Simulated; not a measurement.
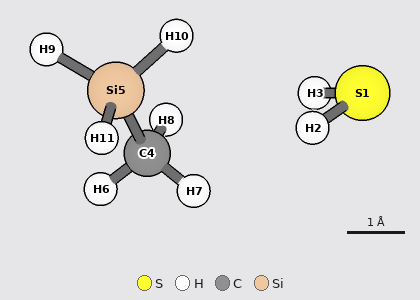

The starting structure (ball-and-stick view, seen at a tilt; atoms are numbered from 1 in the order of the input). Bond lengths as drawn: C–H 1.09 Å, C–Si 1.90 Å, H–S 1.33 Å and H–Si 1.46 to 1.47 Å.

Geometry relaxation of CH₈SSi (part 1 of 2)

- system: CH₈SSi, SMILES S.C[SiH3]
- method: RKS PBE-D4/def2-SVP

Figures and captions count atoms from 1; the log counts them from 0 in places.

### Input
```yaml
crystal:
  periodic: [false, false, false]
  atoms:
    - {symbol: S, position_ang: [-0.271800, 0.342900, -3.114500]}
    - {symbol: H, position_ang: [0.608700, 0.799800, -2.231800]}
    - {symbol: H, position_ang: [-0.709900, -0.586900, -2.275900]}
    - {symbol: C, position_ang: [0.251300, -0.987100, 0.670500]}
    - {symbol: Si, position_ang: [-0.146600, 0.787100, 1.217300]}
    - {symbol: H, position_ang: [0.671400, -1.560900, 1.491600]}
    - {symbol: H, position_ang: [0.975000, -1.008900, -0.140100]}
    - {symbol: H, position_ang: [-0.640500, -1.509000, 0.333900]}
    - {symbol: H, position_ang: [-0.963600, 0.753900, 2.429600]}
    - {symbol: H, position_ang: [-0.880000, 1.467900, 0.146700]}
    - {symbol: H, position_ang: [1.106000, 1.501200, 1.472700]}
basis:
  gaussian: {orbitals: def2-SVP}
hamiltonian: {xc: pbe, dispersion: d4}
relax: {f_tol: 0.03, max_steps: 250}
```

Command:
```bash
dft run in.yaml --threads 4 --pin off --events-out ev --progress --plain --max-ram 9574MiB
```

### The program's output
```
Functional definition: PBE
  name "PBE"
  cite "Perdew, Burke & Ernzerhof, Phys. Rev. Lett. 77, 3865 (1996) doi:10.1103/PhysRevLett.77.3865"
  parent pbe
  parameter kappa = 0.804
  parameter beta = 0.06672455060314922
  exchange = pbe_x(kappa = kappa, mu = beta*pi^2/3)
  correlation = pbe_c(beta = beta)
1023 factors; their error is unknown
mean field evaluation 1: about -19855.8842 eV, gradient 5.2e1 eV
mean field evaluation 2: about -19847.4506 eV, gradient 7.1e1 eV
mean field evaluation 4: about -19862.6965 eV, gradient 2.0e0 eV
mean field evaluation 8: about -19862.7071 eV, gradient 2.2e-2 eV
mean field evaluation 16: about -19862.6461 eV, gradient 2.6e-5 eV
mean field -19862.64606368 eV, -729.9387794552 hartree, gradient 2.6e-5 eV, S^2 0.000000; 0 other end points of the search recorded, 0 dependent functions left out
the calculation of the forces begins
reference -19862.64609840 eV, -729.9387807310 hartree; 22, 22 occupied and 68, 68 virtual orbitals, 1023 factors
relax step   1: F+E_penalty+E_count = -19862.81325139 eV  Δ(F+E_penalty+E_count) = +0.000e0 eV  max|allowed force component| = 1.194e0 eV/Å  Δτ_max = 0.0000 Å  (25 SCF iters, accepted)
these checks for a lower state are left out or cut short: starts, cluster_reference, orbital_swaps, neighbouring_geometries, increment
1023 factors; their error is unknown
mean field -19862.74916113 eV, -729.9425682167 hartree, gradient 6.1e-6 eV, S^2 0.000000; 0 other end points of the search recorded, 0 dependent functions left out
[... from here on the field's lines of each further geometry are left out, up to the last ...]
relax step   2: F+E_penalty+E_count = -19862.92005187 eV  Δ(F+E_penalty+E_count) = -1.068e-1 eV  max|allowed force component| = 2.919e-1 eV/Å  Δτ_max = 0.1230 Å  (27 SCF iters, accepted)
relax step   3: F+E_penalty+E_count = -19862.88019204 eV  Δ(F+E_penalty+E_count) = +3.986e-2 eV  max|allowed force component| = 1.719e0 eV/Å  Δτ_max = 0.1984 Å  (32 SCF iters, rejected (line search))
relax step   4: F+E_penalty+E_count = -19862.93506750 eV  Δ(F+E_penalty+E_count) = -1.502e-2 eV  max|allowed force component| = 9.703e-2 eV/Å  Δτ_max = 0.0991 Å  (27 SCF iters, accepted)
relax step   5: F+E_penalty+E_count = -19862.93879073 eV  Δ(F+E_penalty+E_count) = -3.723e-3 eV  max|allowed force component| = 5.770e-1 eV/Å  Δτ_max = 0.0984 Å  (26 SCF iters, accepted)
relax step   6: F+E_penalty+E_count = -19862.96027502 eV  Δ(F+E_penalty+E_count) = -2.148e-2 eV  max|allowed force component| = 1.763e-1 eV/Å  Δτ_max = 0.1500 Å  (27 SCF iters, accepted)
relax step   7: F+E_penalty+E_count = -19862.97751043 eV  Δ(F+E_penalty+E_count) = -1.724e-2 eV  max|allowed force component| = 1.835e-1 eV/Å  Δτ_max = 0.1999 Å  (27 SCF iters, accepted)
relax step   8: F+E_penalty+E_count = -19862.98649812 eV  Δ(F+E_penalty+E_count) = -8.988e-3 eV  max|allowed force component| = 3.480e-2 eV/Å  Δτ_max = 0.1095 Å  (26 SCF iters, accepted)
relax step   9: F+E_penalty+E_count = -19862.96151505 eV  Δ(F+E_penalty+E_count) = +2.498e-2 eV  max|allowed force component| = 9.895e-1 eV/Å  Δτ_max = 0.1943 Å  (27 SCF iters, rejected (line search))
relax step  10: F+E_penalty+E_count = -19862.99234206 eV  Δ(F+E_penalty+E_count) = -5.844e-3 eV  max|allowed force component| = 2.102e-2 eV/Å  Δτ_max = 0.0971 Å  (26 SCF iters, accepted)
relax step  11: F+E_penalty+E_count = -19862.99597175 eV  Δ(F+E_penalty+E_count) = -3.630e-3 eV  max|allowed force component| = 1.672e-1 eV/Å  Δτ_max = 0.0975 Å  (26 SCF iters, accepted)
relax step  12: F+E_penalty+E_count = -19862.99839472 eV  Δ(F+E_penalty+E_count) = -2.423e-3 eV  max|allowed force component| = 2.128e-1 eV/Å  Δτ_max = 0.0909 Å  (27 SCF iters, accepted)
relax step  13: F+E_penalty+E_count = -19863.00156259 eV  Δ(F+E_penalty+E_count) = -3.168e-3 eV  max|allowed force component| = 1.524e-1 eV/Å  Δτ_max = 0.0974 Å  (26 SCF iters, accepted)
relax step  14: F+E_penalty+E_count = -19863.00398024 eV  Δ(F+E_penalty+E_count) = -2.418e-3 eV  max|allowed force component| = 1.193e-1 eV/Å  Δτ_max = 0.1350 Å  (26 SCF iters, accepted)
relax step  15: F+E_penalty+E_count = -19863.00618540 eV  Δ(F+E_penalty+E_count) = -2.205e-3 eV  max|allowed force component| = 8.483e-2 eV/Å  Δτ_max = 0.0694 Å  (27 SCF iters, accepted)
relax step  16: F+E_penalty+E_count = -19863.00798902 eV  Δ(F+E_penalty+E_count) = -1.804e-3 eV  max|allowed force component| = 4.780e-2 eV/Å  Δτ_max = 0.0556 Å  (27 SCF iters, accepted)
relax step  17: F+E_penalty+E_count = -19863.00885776 eV  Δ(F+E_penalty+E_count) = -8.687e-4 eV  max|allowed force component| = 8.829e-2 eV/Å  Δτ_max = 0.0808 Å  (26 SCF iters, accepted)
relax step  18: F+E_penalty+E_count = -19863.00966898 eV  Δ(F+E_penalty+E_count) = -8.112e-4 eV  max|allowed force component| = 8.991e-2 eV/Å  Δτ_max = 0.0494 Å  (26 SCF iters, accepted)
relax step  19: F+E_penalty+E_count = -19863.01044235 eV  Δ(F+E_penalty+E_count) = -7.734e-4 eV  max|allowed force component| = 1.047e-1 eV/Å  Δτ_max = 0.0615 Å  (26 SCF iters, accepted)
relax step  20: F+E_penalty+E_count = -19863.01099662 eV  Δ(F+E_penalty+E_count) = -5.543e-4 eV  max|allowed force component| = 1.055e-1 eV/Å  Δτ_max = 0.0498 Å  (27 SCF iters, accepted)
relax step  21: F+E_penalty+E_count = -19863.01153485 eV  Δ(F+E_penalty+E_count) = -5.382e-4 eV  max|allowed force component| = 8.606e-2 eV/Å  Δτ_max = 0.0425 Å  (27 SCF iters, accepted)
relax step  22: F+E_penalty+E_count = -19863.01170997 eV  Δ(F+E_penalty+E_count) = -1.751e-4 eV  max|allowed force component| = 1.082e-1 eV/Å  Δτ_max = 0.0724 Å  (27 SCF iters, accepted)
relax step  23: F+E_penalty+E_count = -19863.01249079 eV  Δ(F+E_penalty+E_count) = -7.808e-4 eV  max|allowed force component| = 5.845e-2 eV/Å  Δτ_max = 0.0316 Å  (26 SCF iters, accepted)
relax step  24: F+E_penalty+E_count = -19863.01164634 eV  Δ(F+E_penalty+E_count) = +8.445e-4 eV  max|allowed force component| = 1.018e-1 eV/Å  Δτ_max = 0.0179 Å  (28 SCF iters, rejected (line search))
relax step  25: F+E_penalty+E_count = -19863.01269079 eV  Δ(F+E_penalty+E_count) = -2.000e-4 eV  max|allowed force component| = 5.290e-3 eV/Å  Δτ_max = 0.0087 Å  (28 SCF iters, accepted)
relax step  26: F+E_penalty+E_count = -19863.01295353 eV  Δ(F+E_penalty+E_count) = -2.627e-4 eV  max|allowed force component| = 1.213e-2 eV/Å  Δτ_max = 0.0395 Å  (27 SCF iters, accepted)
relax step  27: F+E_penalty+E_count = -19863.01167103 eV  Δ(F+E_penalty+E_count) = +1.283e-3 eV  max|allowed force component| = 2.053e-1 eV/Å  Δτ_max = 0.1216 Å  (26 SCF iters, rejected (line search))
relax step  28: F+E_penalty+E_count = -19863.01321465 eV  Δ(F+E_penalty+E_count) = -2.611e-4 eV  max|allowed force component| = 3.864e-2 eV/Å  Δτ_max = 0.0597 Å  (27 SCF iters, accepted)
relax step  29: F+E_penalty+E_count = -19863.01330812 eV  Δ(F+E_penalty+E_count) = -9.348e-5 eV  max|allowed force component| = 3.543e-2 eV/Å  Δτ_max = 0.0258 Å  (27 SCF iters, accepted)
the calculation of the forces begins
reference -19862.83714388 eV, -729.9458015231 hartree; 22, 22 occupied and 68, 68 virtual orbitals, 1023 factors
relax step  30: F+E_penalty+E_count = -19863.01338753 eV  Δ(F+E_penalty+E_count) = -7.941e-5 eV  max|allowed force component| = 2.922e-2 eV/Å  Δτ_max = 0.0346 Å  (27 SCF iters, accepted)
1023 factors; their error is unknown
mean field evaluation 224: about -19856.3708 eV, gradient 5.0e1 eV
```

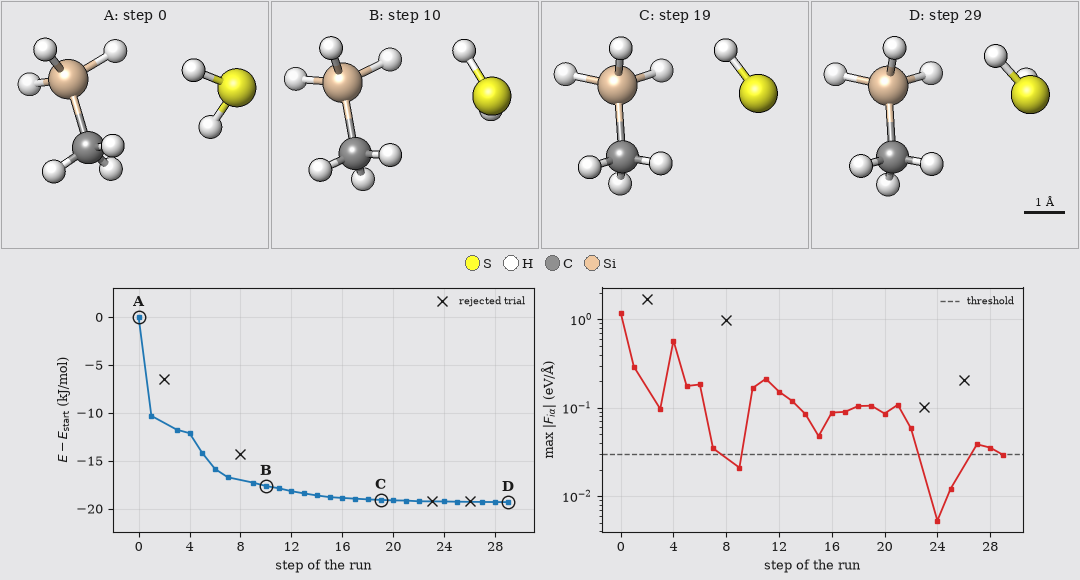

Frames of the relaxation (ball-and-stick view, seen at a tilt) above the curves, on which the letters mark them (the first geometry is step 0 here and step 1 in the log).

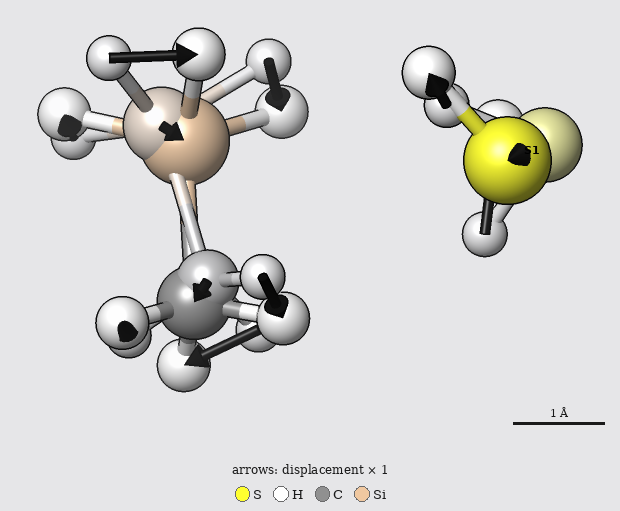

Start (faint) and end (solid) with the displacements as black arrows, at true length (ball-and-stick view, seen at a tilt). The two geometries are laid on each other by the best rigid fit. Over 29 geometry steps the energy falls by 19.3 kJ/mol. Largest force component: 1.2 eV/Å at the start, 0.029 eV/Å at the end. The line search rejected the trial steps at points 2, 8, 23, 26 (counted from 0) and went back. H3 moves most after the best rigid fit: 1.22 Å. By element the largest moves are H 1.22 Å, S 0.72 Å, Si 0.31 Å, C 0.29 Å. Among the contacts that change: Si5–H11 1.464 → 1.508 Å, Si5–H10 1.465 → 1.508 Å, S1–H2 1.328 → 1.362 Å, C4–H6 1.086 → 1.109 Å. Among the angles that change: Si5–C4–H7 111.9° → 109.4°, H9–Si5–H10 109.7° → 107.6°, C4–Si5–H10 109.2° → 111.2°. (Atoms are counted from 1 in the order of the input.)

```
mean field -19862.83710834 eV, -729.9458002169 hartree, gradient 1.6e-5 eV, S^2 0.000000; 1 other end points of the search recorded, 0 dependent functions left out
the calculation of the forces begins
reference -19862.83714388 eV, -729.9458015231 hartree; 22, 22 occupied and 68, 68 virtual orbitals, 1023 factors
Total energy: -19863.01342308 eV, -729.9522796640 hartree
Atom 0 at     0.404034     0.165988    -2.832530 Å, force    -0.010487     0.029216     0.027889 eV/Å
Atom 1 at     0.995667     1.167806    -2.123499 Å, force    -0.014511    -0.023220    -0.016672 eV/Å
Atom 2 at    -0.834163     0.591506    -2.456527 Å, force     0.024783    -0.006675    -0.006444 eV/Å
Atom 3 at     0.193854    -1.205901     0.854429 Å, force    -0.000506     0.001228    -0.002977 eV/Å
Atom 4 at    -0.304105     0.608233     0.994083 Å, force     0.000330     0.001788     0.001197 eV/Å
Atom 5 at     1.090156    -1.418558     1.471125 Å, force    -0.000410     0.000858    -0.000370 eV/Å
Atom 6 at     0.425889    -1.444618    -0.203182 Å, force    -0.000453    -0.001258     0.000336 eV/Å
Atom 7 at    -0.626862    -1.868200     1.196228 Å, force     0.001721     0.001135    -0.001109 eV/Å
Atom 8 at    -0.627175     0.981241     2.417872 Å, force    -0.001317    -0.001150    -0.000830 eV/Å
Atom 9 at    -1.522082     0.905809     0.156160 Å, force     0.000652    -0.000685     0.000486 eV/Å
Atom 10 at     0.804787     1.516694     0.525839 Å, force     0.000199    -0.001237    -0.001507 eV/Å
Dipole moment:    -0.030289     0.025221     0.060581 e Å
```

### Trajectory as extended XYZ (Å, eV, eV/Å), 30 frames, from step=1 to step=30
```
11
Properties=species:S:1:pos:R:3:forces:R:3 step=1 energy=-19862.81325
S    -0.2718    0.3429   -3.1145   -0.2815   0.3462  -1.1935
H     0.6087    0.7998   -2.2318    0.5650   0.2878   0.6067
H    -0.7099   -0.5869   -2.2759   -0.2815  -0.6250   0.6088
C     0.2513   -0.9871    0.6705   -0.1329   0.6529   0.2109
Si   -0.1466    0.7871    1.2173    0.2041  -0.9302  -0.3944
H     0.6714   -1.5609    1.4916    0.3049  -0.3711   0.6159
H     0.9750   -1.0089   -0.1401    0.4821   0.0542  -0.5817
H    -0.6405   -1.5090    0.3339   -0.6647  -0.3239  -0.2165
H    -0.9636    0.7539    2.4296   -0.4382   0.0602   0.6651
H    -0.8800    1.4679    0.1467   -0.3713   0.4116  -0.5063
H     1.1060    1.5012    1.4727    0.6142   0.4372   0.1850
11
Properties=species:S:1:pos:R:3:forces:R:3 step=2 energy=-19862.92005
S    -0.2035    0.2853   -3.0893    0.0237   0.0266  -0.1393
H     0.5913    0.8722   -2.1596    0.0496   0.0710   0.0494
H    -0.7163   -0.5537   -2.1576   -0.0758  -0.0824   0.0822
C     0.2458   -1.0094    0.6448   -0.0225   0.1991   0.0553
Si   -0.1458    0.7696    1.1767    0.0658  -0.2919  -0.0713
H     0.7184   -1.5684    1.4712    0.0682  -0.0669   0.1188
H     0.9386   -1.0274   -0.2148    0.0746  -0.0033  -0.1276
H    -0.6753   -1.5468    0.3575   -0.1305  -0.0733  -0.0296
H    -0.9761    0.7705    2.4166   -0.1373   0.0111   0.1830
H    -0.8926    1.4880    0.1007   -0.1007   0.0995  -0.1571
H     1.1154    1.5202    1.4539    0.1848   0.1103   0.0363
11
Properties=species:S:1:pos:R:3:forces:R:3 step=3 energy=-19862.88019 accepted=F
S    -0.0554    0.1612   -3.1343   -0.0344   0.1991   1.7191
H     0.5201    0.9906   -2.1476   -0.3815  -0.5385  -0.8828
H    -0.7769   -0.4656   -2.1040    0.4088   0.3573  -0.8415
C     0.2425   -1.0264    0.6444    0.0294  -0.0655  -0.0250
Si   -0.1428    0.7542    1.1686    0.0276   0.0096   0.0772
H     0.7665   -1.5693    1.4640   -0.0827   0.0762  -0.1312
H     0.8950   -1.0466   -0.2587   -0.1318  -0.0149   0.1295
H    -0.6973   -1.5791    0.4113    0.1667   0.0691   0.0388
H    -0.9834    0.7738    2.4224    0.0234  -0.0049  -0.0699
H    -0.8961    1.4868    0.0841    0.0254  -0.0407   0.0191
H     1.1280    1.5206    1.4497   -0.0511  -0.0468  -0.0334
11
Properties=species:S:1:pos:R:3:forces:R:3 step=4 energy=-19862.93507
S    -0.1204    0.2319   -3.0980    0.0248  -0.0406   0.0970
H     0.5792    0.9368   -2.1653   -0.0418   0.0016  -0.0407
H    -0.7608   -0.4745   -2.1238    0.0123   0.0547  -0.0644
C     0.2441   -1.0207    0.6496   -0.0087  -0.0194   0.0218
Si   -0.1489    0.7566    1.1689    0.0338  -0.0672  -0.0356
H     0.7707   -1.5539    1.4660    0.0117  -0.0138   0.0070
H     0.8901   -1.0513   -0.2511   -0.0168   0.0187  -0.0040
H    -0.6860   -1.5825    0.4251    0.0067   0.0060   0.0074
H    -0.9937    0.7728    2.4123   -0.0200   0.0077   0.0230
H    -0.8950    1.4693    0.0738   -0.0208   0.0277  -0.0187
H     1.1207    1.5156    1.4425    0.0189   0.0247   0.0072
11
Properties=species:S:1:pos:R:3:forces:R:3 step=5 energy=-19862.93879
S    -0.0426    0.1719   -3.1039   -0.0491  -0.0060   0.5770
H     0.5441    0.9880   -2.1669   -0.1338  -0.1432  -0.2552
H    -0.8047   -0.4188   -2.1208    0.1780   0.1652  -0.3276
C     0.2446   -1.0295    0.6545    0.0087  -0.0892  -0.0080
Si   -0.1465    0.7488    1.1653    0.0102   0.0212   0.0144
H     0.7954   -1.5544    1.4635   -0.0252   0.0239  -0.0440
H     0.8677   -1.0614   -0.2646   -0.0538   0.0135   0.0481
H    -0.6893   -1.5992    0.4564    0.0664   0.0408   0.0180
H    -0.9967    0.7743    2.4100    0.0208   0.0046  -0.0329
H    -0.8951    1.4645    0.0676    0.0126  -0.0137   0.0216
H     1.1231    1.5159    1.4389   -0.0347  -0.0171  -0.0114
11
Properties=species:S:1:pos:R:3:forces:R:3 step=6 energy=-19862.96028
S     0.0771    0.1563   -3.0460    0.0021   0.0131   0.1763
H     0.4603    1.1109   -2.1479   -0.0497  -0.0585  -0.0961
H    -0.8245   -0.3512   -2.1559    0.0461   0.0550  -0.0980
C     0.2375   -1.0622    0.6782   -0.0085  -0.0296  -0.0130
Si   -0.1426    0.7317    1.1358    0.0256  -0.0051   0.0221
H     0.8350   -1.5502    1.4748    0.0001   0.0007  -0.0170
H     0.8047   -1.1181   -0.2739   -0.0089   0.0100   0.0261
H    -0.6995   -1.6434    0.5513    0.0160   0.0129   0.0111
H    -0.9781    0.8050    2.3865   -0.0055   0.0056  -0.0125
H    -0.8975    1.4149    0.0226   -0.0100   0.0005   0.0217
H     1.1276    1.5063    1.3745   -0.0072  -0.0047  -0.0208
11
Properties=species:S:1:pos:R:3:forces:R:3 step=7 energy=-19862.97751
S     0.2171    0.0732   -3.0105   -0.0536   0.0797   0.1835
H     0.4511    1.1400   -2.1887   -0.0235  -0.0895  -0.1048
H    -0.9073   -0.2468   -2.3049    0.0808   0.0253  -0.0827
C     0.2333   -1.0701    0.7000    0.0106  -0.0051   0.0128
Si   -0.1476    0.7226    1.1586    0.0052  -0.0505  -0.0315
H     0.8789   -1.5469    1.4652   -0.0040   0.0073  -0.0094
H     0.7504   -1.1149   -0.2807   -0.0103  -0.0045   0.0105
H    -0.7007   -1.6632    0.6224    0.0016   0.0034   0.0028
H    -0.9419    0.8064    2.4332   -0.0103   0.0073   0.0250
H    -0.9521    1.3843    0.0682   -0.0175   0.0133   0.0010
H     1.1188    1.5155    1.3370    0.0212   0.0134  -0.0073
11
Properties=species:S:1:pos:R:3:forces:R:3 step=8 energy=-19862.98650
S     0.3087    0.0695   -2.9748    0.0095   0.0061   0.0271
H     0.4226    1.1963   -2.2196   -0.0016   0.0075  -0.0110
H    -0.8957   -0.2171   -2.4097   -0.0043   0.0024  -0.0144
C     0.2187   -1.0851    0.7218   -0.0133  -0.0266  -0.0157
Si   -0.1521    0.7112    1.1604    0.0026   0.0348   0.0243
H     0.8923   -1.5450    1.4722    0.0032  -0.0021  -0.0006
H     0.7008   -1.1410   -0.2755    0.0057  -0.0046   0.0026
H    -0.7152   -1.6819    0.6847   -0.0009  -0.0058   0.0125
H    -0.8846    0.8193    2.4726    0.0118  -0.0003  -0.0042
H    -1.0135    1.3588    0.1052   -0.0137  -0.0095  -0.0132
H     1.1179    1.5150    1.2628    0.0010  -0.0020  -0.0075
11
Properties=species:S:1:pos:R:3:forces:R:3 step=9 energy=-19862.96151 accepted=F
S     0.4757    0.0890   -2.8775   -0.9895   0.5315   0.5445
H     0.3572    1.3174   -2.2348    0.1624  -0.5774  -0.3246
H    -0.8697   -0.1638   -2.5846    0.8339   0.0626  -0.2267
C     0.1886   -1.1179    0.7604   -0.0198  -0.1241  -0.0363
Si   -0.1560    0.6934    1.1469   -0.0155   0.1636   0.0495
H     0.9126   -1.5413    1.4877   -0.0327  -0.0055  -0.0502
H     0.6092   -1.2068   -0.2653   -0.0172   0.0042   0.1003
H    -0.7455   -1.7201    0.8061    0.0936   0.0607   0.0188
H    -0.7717    0.8558    2.5239    0.0706  -0.0015  -0.1598
H    -1.1202    1.2812    0.1360    0.0653  -0.0257   0.0877
H     1.1198    1.5129    1.1011   -0.1509  -0.0883  -0.0032
```

Time and hardware: the run behind this (11 atoms in its input) took 22 s of wall time on 4 threads of Arm Neoverse V2. The host was shared with other jobs. The program was a development build.
